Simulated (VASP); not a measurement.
**Single-point calculation, with input and output: TiSe**

The run: single-point calculation of TiSe (slab, 4 atoms in the cell). Method and program: Kohn-Sham DFT of a periodic cell, PBE, VASP PAW PBE potentials, recommended, no spin polarisation (VASP 6.6.1).

The structure derives from a Materials Project entry. It belongs to a series of runs on one base structure; here: grid = ENCUT=750 k=12x12x1 vacuum=18 LDIPOL=True ISMEAR=1 SIGMA=0.1 EDIFF=1e-07.

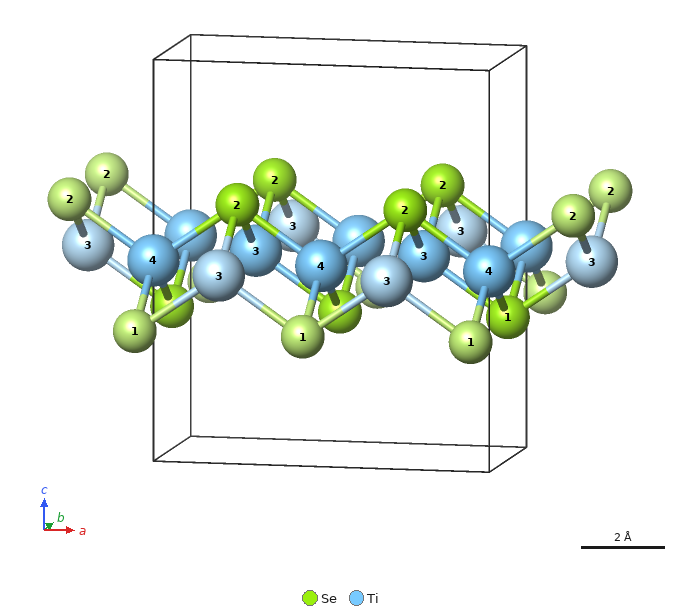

*The structure as given in the input (ball-and-stick view of the 2 × 1 repeat of the cell, with the vacuum cut short, seen slightly off an axis; neighbours outside the cell are drawn fainter; atoms are numbered from 1 in the order of the input).*

INCAR
```
PREC     = Accurate       # precision mode
ENCUT    = 750            # plane-wave cutoff, eV
EDIFF    = 1E-7           # SCF threshold, eV
ISMEAR   = 1              # smearing method
SIGMA    = 0.1            # smearing width, eV
LREAL    = F              # projectors in reciprocal space
LASPH    = T              # aspherical terms in the spheres
NELM     = 120            # most SCF steps
ALGO     = Normal         # electronic algorithm
ISIF     = 2              # what is computed and relaxed
LWAVE    = F              # write WAVECAR
LCHARG   = F              # write CHGCAR
LDIPOL   = T            
IDIPOL   = 3            
DIPOL    = 0.5 0.5 0.500
GGA      = PE             # functional
NBANDS   = 30             # bands
LVHAR    = T            
LVACPOTAV= T
```

KPOINTS
```
Automatic mesh
0
Gamma
  12 12 1
```

POSCAR
```
TiSe
1.0
    4.1783570000      0.0000000000      0.0000000000
    0.0000000000      4.1783570000      0.0000000000
    0.0000000000      0.0000000000     20.8658683614
Se Ti
2 2
Direct
    0.0000000000      0.5000000000      0.4313264056
    0.5000000000      0.0000000000      0.5686735944
    0.5000000000      0.5000000000      0.5000000000
    0.0000000000      0.0000000000      0.5000000000
```

Launch command:
```bash
cat potpaw_PBE.64/Se/POTCAR potpaw_PBE.64/Ti_sv/POTCAR > POTCAR
mpirun -np 1 vasp_std > vasp.out
```

OSZICAR
```
N       E                     dE             d eps       ncg     rms          rms(c)
DAV:   1     0.363271026240E+03    0.36327E+03   -0.18683E+04  2016   0.124E+03
DAV:   2     0.220477182036E+02   -0.34122E+03   -0.32723E+03  1924   0.304E+02
DAV:   3    -0.221510354045E+02   -0.44199E+02   -0.43668E+02  2652   0.100E+02
DAV:   4    -0.281918930783E+02   -0.60409E+01   -0.59827E+01  2760   0.305E+01
DAV:   5    -0.286399850920E+02   -0.44809E+00   -0.44799E+00  2374   0.663E+00    0.135E+01
DAV:   6    -0.263329069008E+02    0.23071E+01   -0.10036E+01  2534   0.259E+01    0.459E+00
DAV:   7    -0.260755099260E+02    0.25740E+00   -0.12400E+00  2160   0.893E+00    0.309E+00
DAV:   8    -0.260044215110E+02    0.71088E-01   -0.40996E-01  2112   0.445E+00    0.693E-01
DAV:   9    -0.259985402747E+02    0.58812E-02   -0.45582E-02  2210   0.163E+00    0.442E-01
DAV:  10    -0.259957078901E+02    0.28324E-02   -0.27202E-03  2314   0.302E-01    0.196E-01
DAV:  11    -0.259935210439E+02    0.21868E-02   -0.11501E-03  2330   0.166E-01    0.680E-02
DAV:  12    -0.259930615171E+02    0.45953E-03   -0.11573E-03  2388   0.134E-01    0.646E-02
DAV:  13    -0.259940587021E+02   -0.99718E-03   -0.44854E-04  2304   0.759E-02    0.298E-02
DAV:  14    -0.259949114897E+02   -0.85279E-03   -0.72348E-05  2008   0.425E-02    0.198E-02
DAV:  15    -0.259952855449E+02   -0.37406E-03   -0.26529E-05  2040   0.256E-02    0.148E-02
DAV:  16    -0.259953746070E+02   -0.89062E-04   -0.26469E-06  2114   0.795E-03    0.726E-03
DAV:  17    -0.259955758202E+02   -0.20121E-03   -0.10986E-05  1984   0.100E-02    0.376E-03
DAV:  18    -0.259955935894E+02   -0.17769E-04   -0.67158E-07  1902   0.340E-03    0.277E-03
DAV:  19    -0.259956146440E+02   -0.21055E-04   -0.16138E-06  1822   0.383E-03    0.997E-04
DAV:  20    -0.259956168404E+02   -0.21964E-05   -0.59756E-08  1828   0.835E-04    0.859E-04
DAV:  21    -0.259956232263E+02   -0.63859E-05   -0.22706E-07  1852   0.997E-04    0.277E-04
DAV:  22    -0.259956246557E+02   -0.14294E-05   -0.15004E-08  1616   0.407E-04    0.236E-04
DAV:  23    -0.259956259469E+02   -0.12912E-05   -0.13584E-08  1492   0.361E-04    0.624E-05
DAV:  24    -0.259956259755E+02   -0.28555E-07    0.14021E-09  1438   0.117E-04
   1 F= -.25995626E+02 E0= -.25994126E+02  d E =-.450082E-02
```

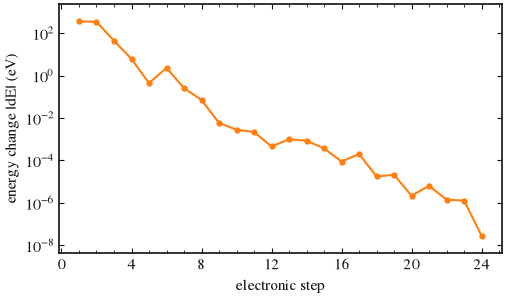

*Convergence of the self-consistent field: energy change |dE| against the electronic step.*

It takes 24 electronic steps. The density is held fixed in the first few steps, and dE rises again when its update begins.

Parts of OUTCAR
```
PREC = Accurate
   ENCUT = 750
   EDIFF = 1E-7
   ISMEAR = 1
   LREAL = F
   LASPH = T
   NELM = 120
   ISIF = 2
   GGA = PE

 Found     28 irreducible k-points:

 Following reciprocal coordinates:
            Coordinates               Weight
  0.000000  0.000000  0.000000      1.000000
  0.083333  0.000000  0.000000      4.000000
  0.166667  0.000000  0.000000      4.000000
  0.250000  0.000000  0.000000      4.000000
  0.333333  0.000000  0.000000      4.000000
  0.416667  0.000000  0.000000      4.000000
   k-points           NKPTS =     28   k-points in BZ     NKDIM =     28   number of bands    NBANDS=     30
   number of dos      NEDOS =    301   number of ions     NIONS =      4
   total plane-waves  NPLWV = 307200
   dimension x,y,z NGX =    40 NGY =   40 NGZ =  192
   dimension x,y,z NGXF=    80 NGYF=   80 NGZF=  384
   ions per type =               2   2
   NGX,Y,Z   is equivalent  to a cutoff of  15.91, 15.91, 15.30 a.u.
   NGXF,Y,Z  is equivalent  to a cutoff of  31.83, 31.83, 30.59 a.u.
 SYSTEM =  unknown system
   PREC   = accura    normal or accurate (medium, high low for compatibility)
   ISTART =      0    job   : 0-new  1-cont  2-samecut
   ICHARG =      2    charge: 1-file 2-atom 10-const
   ISPIN  =      1    spin polarized calculation?
   LNONCOLLINEAR =      F non collinear calculations
   LSORBIT =      F    spin-orbit coupling
   LASPH  =      T    aspherical Exc in radial PAW
   ENCUT  =  750.0 eV  55.12 Ry    7.42 a.u.   9.33  9.33 46.59*2*pi/ulx,y,z
   NELM   =    120;   NELMIN=  2; NELMDL= -5     # of ELM steps
   EDIFF  = 0.1E-06   stopping-criterion for ELM
   LREAL  =      F    real-space projection
   EDIFFG = 0.1E-05   stopping-criterion for IOM
   NSW    =      0    number of steps for IOM
   IBRION =     -1    ionic relax: 0-MD 1-quasi-New 2-CG
   NFREE  =      0    steps in history (QN), initial steepest desc. (CG)
   ISIF   =      2    stress and relaxation
   ISYM   =      2    0-nonsym 1-usesym 2-fastsym
   POTIM  = 0.5000    time-step for ionic-motion
   TEBEG  =    0.0;   TEEND  =   0.0 temperature during run
   PSTRESS=    0.0 pullay stress
   NELECT =      36.0000    total number of electrons
   NUPDOWN=      -1.0000    fix difference up-down
   EMIN   =  10.00;   EMAX   =-10.00  energy-range for DOS
   EFERMI =   0.00;   METHOD = LEGACY
   ISMEAR =     1;   SIGMA  =   0.10  broadening in eV -4-tet -1-fermi 0-gaus
   EFERMI_NEDOS =   21; number of points for ismear=-14 and -15
   IALGO  =     38    algorithm
   IMIX   =      4    mixing-type and parameters
     AMIX     =   0.40;   BMIX     =  1.00
     AMIX_MAG =   1.60;   BMIX_MAG =  1.00
  volume/ion in A,a.u.               =      91.07       614.59
  Fermi-wavevector in a.u.,A,eV,Ry     =   0.756879  1.430294  7.794314  0.572866
  Thomas-Fermi vector in A             =   1.855099
   LORBIT       =      0    0 simple, 1 ext, 2 COOP (PROOUT), +10 PAW based schemes
   GGA     = PE    functional components
   LHFCALC =     F    Hartree Fock is set to
   AEXX    =    0.0000 exact exchange contribution
   IVDW    =     0    specifies the selected vdW correction
   LEPSILON=     F    determine dielectric tensor
   LRPA    =     F    only Hartree local field effects (RPA)
 non-spin polarized calculation
 Methfessel and Paxton  Order N= 1 SIGMA  =   0.10
  energy-cutoff  :      750.00
  volume of cell :      364.29
 maximum number of plane-waves:     17065
 NGX is ok and might be reduce to    40
   NGX = 19   NGY = 19   NGZ = 93

 number of electron      36.0000000 magnetization

 dipolmoment           0.000000      0.000000      0.000000 electrons x Angstroem

 Free energy of the ion-electron system (eV)
  ---------------------------------------------------
  ext. energy  EPLUGINS =         0.00000000
  ---------------------------------------------------
  free energy    TOTEN  =       -25.99562598 eV

  energy without entropy =      -25.99112516  energy(sigma->0) =      -25.99412570

 E-fermi :  -1.8186     XC(G=0):  -2.9412     alpha+bet : -2.7211

 val. band max:       -1.8306649235   @ k =   0.2500   0.1667   0.0000
 cond. band min:      -1.8186294835   @ k =   0.3333   0.0833   0.0000
 fundamental gap:      0.0120354400
 Fermi energy:        -1.8186296539

 k-point     1 :       0.0000    0.0000    0.0000
  band No.  band energies     occupation
      1     -59.0472      2.00000
      2     -58.9769      2.00000
      3     -35.5305      2.00000
      4     -35.4456      2.00000
      5     -35.3647      2.00000
      6     -35.3647      2.00000
      7     -35.0815      2.00000
      8     -35.0815      2.00000
      9     -15.8312      2.00000
     10     -15.3463      2.00000
     11      -6.5975      2.00000
     12      -6.1088      2.00000
     13      -5.7419      2.00000
     14      -5.7419      2.00000
     15      -5.1176      2.00000
     16      -5.1176      2.00000
     17      -3.1628      2.00000
     18      -1.1640     -0.00000
     19      -1.0424     -0.00000
     20      -0.6186     -0.00000
     21      -0.0636     -0.00000
     22      -0.0636     -0.00000
     23       0.0221     -0.00000
     24       0.3290      0.00000
     25       1.1037      0.00000
     26       1.1037      0.00000
     27       1.3126      0.00000
     28       1.6354      0.00000
     29       2.3383      0.00000
     30       2.9139      0.00000

 k-point     2 :       0.0833    0.0000    0.0000
  band No.  band energies     occupation
      1     -59.0460      2.00000
      2     -58.9781      2.00000
      3     -35.5290      2.00000
      4     -35.4469      2.00000
      5     -35.3608      2.00000
      6     -35.3599      2.00000
      7     -35.0874      2.00000
      8     -35.0864      2.00000
      9     -15.8109      2.00000
     10     -15.3422      2.00000
     11      -6.5765      2.00000
     12      -6.0839      2.00000
     13      -5.7828      2.00000
     14      -5.7308      2.00000
     15      -5.1886      2.00000
     16      -5.1261      2.00000
     17      -3.1189      2.00000
     18      -1.1641     -0.00000
     19      -1.0645     -0.00000
     20      -0.8137     -0.00000
     21      -0.1098     -0.00000
     22       0.1062     -0.00000
     23       0.1382     -0.00000
     24       0.2090      0.00000
     25       1.0937      0.00000
     26       1.0980      0.00000
     27       1.2473      0.00000
     28       1.7316      0.00000
     29       2.3973      0.00000
     30       2.9900      0.00000

 k-point     3 :       0.1667    0.0000    0.0000
  band No.  band energies     occupation
      1     -59.0424      2.00000
      2     -58.9816      2.00000
      3     -35.5245      2.00000
      4     -35.4508      2.00000
      5     -35.3494      2.00000
      6     -35.3460      2.00000
      7     -35.1045      2.00000
      8     -35.1007      2.00000
      9     -15.7532      2.00000
     10     -15.3324      2.00000
     11      -6.5394      2.00000
     12      -6.0359      2.00000
     13      -5.8557      2.00000
     14      -5.6982      2.00000
     15      -5.3558      2.00000
     16      -5.1518      2.00000
     17      -2.9884      2.00000
     18      -1.3055     -0.00000
     19      -1.1845     -0.00000
     20      -0.8975     -0.00000
     21      -0.2564     -0.00000
     22      -0.0834     -0.00000
     23       0.3170      0.00000
     24       0.4630      0.00000
     25       1.0640      0.00000
     26       1.0725      0.00000
     27       1.0927      0.00000
     28       1.9044      0.00000
     29       2.5734      0.00000
     30       3.1904      0.00000

 k-point     4 :       0.2500    0.0000    0.0000
  band No.  band energies     occupation
      1     -59.0368      2.00000
      2     -58.9871      2.00000
      3     -35.5174      2.00000
      4     -35.4571      2.00000
      5     -35.3307      2.00000
      6     -35.3237      2.00000
      7     -35.1310      2.00000
      8     -35.1235      2.00000
      9     -15.6682      2.00000
     10     -15.3239      2.00000
     11      -6.5526      2.00000
     12      -6.0710      2.00000
     13      -5.8453      2.00000
     14      -5.6458      2.00000
     15      -5.4722      2.00000
     16      -5.1950      2.00000
     17      -2.7751      2.00000
     18      -1.5789     -0.00362
     19      -1.2443     -0.00000
     20      -0.9130     -0.00000
     21      -0.5161     -0.00000
     22      -0.4494     -0.00000
     23       0.4546      0.00000
     24       0.7900      0.00000
     25       0.9358      0.00000
     26       1.0159      0.00000
     27       1.1813      0.00000
     28       2.0412      0.00000
     29       2.8606      0.00000
     30       3.4383      0.00000

 k-point     5 :       0.3333    0.0000    0.0000
  band No.  band energies     occupation
      1     -59.0294      2.00000
      2     -58.9943      2.00000
      3     -35.5082      2.00000
      4     -35.4655      2.00000
      5     -35.3053      2.00000
      6     -35.2946      2.00000
      7     -35.1642      2.00000
      8     -35.1531      2.00000
      9     -15.5704      2.00000
     10     -15.3265      2.00000
     11      -6.6190      2.00000
     12      -6.2584      2.00000
     13      -5.7137      2.00000
     14      -5.5771      2.00000
     15      -5.4400      2.00000
     16      -5.2551      2.00000
     17      -2.4858      2.00000
     18      -1.7330     -0.00622
     19      -1.3298     -0.00000
     20      -1.0020     -0.00000
     21      -0.8773     -0.00000
     22      -0.8280     -0.00000
     23       0.5260      0.00000
     24       0.7741      0.00000
     25       0.8379      0.00000
     26       0.9538      0.00000
     27       1.7209      0.00000
     28       2.2248      0.00000
     29       3.2274      0.00000
     30       3.7084      0.00000

 k-point     6 :       0.4167    0.0000    0.0000
  band No.  band energies     occupation
      1     -59.0209      2.00000
      2     -59.0027      2.00000
      3     -35.4976      2.00000
      4     -35.4755      2.00000
      5     -35.2741      2.00000
      6     -35.2607      2.00000
      7     -35.2011      2.00000
      8     -35.1874      2.00000
      9     -15.4762      2.00000
     10     -15.3498      2.00000
     11      -6.6569      2.00000
     12      -6.4690      2.00000
     13      -5.5420      2.00000
     14      -5.4970      2.00000
     15      -5.3873      2.00000
     16      -5.3291      2.00000
     17      -2.1310      2.00009
     18      -1.7391      0.02238
     19      -1.4311     -0.00000
     20      -1.2967     -0.00000
     21      -1.1395     -0.00000
     22      -1.1384     -0.00000
     23       0.5732      0.00000
     24       0.6963      0.00000
     25       0.8088      0.00000
     26       0.8874      0.00000
     27       2.3258      0.00000
     28       2.4876      0.00000
     29       3.5106      0.00000
     30       3.9344      0.00000

 [... further k-points ...]

------------------------ aborting loop because EDIFF is reached ----------------------------------------

  FORCE on cell =-STRESS in cart. coord.  units (eV):
  Direction    XX          YY          ZZ          XY          YZ          ZX
  --------------------------------------------------------------------------------------
  -------------------------------------------------------------------------------------
  Total       -0.1683632     -0.1683632      0.0467838      0.0000000      0.0000000      0.0000000
  in kB       -0.7404745     -0.7404745      0.2057590      0.0000000      0.0000000      0.0000000
  external PRESSURE =      -0.4250633 kB  Pullay stress =       0.0000000 kB

 VOLUME and BASIS-vectors are now :
 -----------------------------------------------------------------------------
  energy-cutoff  :      750.00
  volume of cell :      364.29
      direct lattice vectors                 reciprocal lattice vectors
     4.178357000  0.000000000  0.000000000     0.239328521  0.000000000  0.000000000
     0.000000000  4.178357000  0.000000000     0.000000000  0.239328521  0.000000000
     0.000000000  0.000000000 20.865868361     0.000000000  0.000000000  0.047925156

 POSITION                                       TOTAL-FORCE (eV/Angst)
 -----------------------------------------------------------------------------------
      0.00000      2.08918      9.00000         0.000000      0.000000     -0.018742
      2.08918      0.00000     11.86587        -0.000000      0.000000      0.018742
      2.08918      2.08918     10.43293         0.000000      0.000000      0.000000
      0.00000      0.00000     10.43293        -0.000000     -0.000000      0.000000
 -----------------------------------------------------------------------------------
    total drift:                               -0.000000      0.000000      0.000000

  FREE ENERGIE OF THE ION-ELECTRON SYSTEM (eV)
  ---------------------------------------------------
  free  energy   TOTEN  =       -25.9956259755 eV

  energy  without entropy=      -25.9911251595  energy(sigma->0) =      -25.99412570

 vacuum level on the upper side and lower side of the slab         2.402         2.402
```

CONTCAR
```
TiSe
   1.00000000000000
     4.1783570000000001    0.0000000000000000    0.0000000000000000
     0.0000000000000000    4.1783570000000001    0.0000000000000000
     0.0000000000000000    0.0000000000000000   20.8658683614000005
  Se              Ti
     2     2
Direct
     0.0000000000000000    0.5000000000000000    0.4313264055999966
     0.5000000000000000    0.0000000000000000    0.5686735944000034
     0.5000000000000000    0.5000000000000000    0.5000000000000000
     0.0000000000000000    0.0000000000000000    0.5000000000000000

  0.00000000E+00  0.00000000E+00  0.00000000E+00
  0.00000000E+00  0.00000000E+00  0.00000000E+00
  0.00000000E+00  0.00000000E+00  0.00000000E+00
  0.00000000E+00  0.00000000E+00  0.00000000E+00
```

Results in brief

| quantity | value |
| --- | --- |
| outcome | converged |
| electrons treated | 36 |
| free energy | −25.9956 eV |
| Fermi energy | −1.819 eV |
| gap on the k-point mesh | none (metallic) |
| largest force (length of the vector) | 0.019 eV/Å |
| hardware | 1 thread of Intel Xeon (Sapphire Rapids), 64 GiB of memory available, shared host |
| wall time | 13 min |
| peak memory | 0.94 GiB |

Remarks

Settings chosen away from the usual ones: grid = ENCUT=750 k=12x12x1 vacuum=18 LDIPOL=True ISMEAR=1 SIGMA=0.1 EDIFF=1e-07. The settings depart from the standard set-up of this series, which can bear on the numbers.
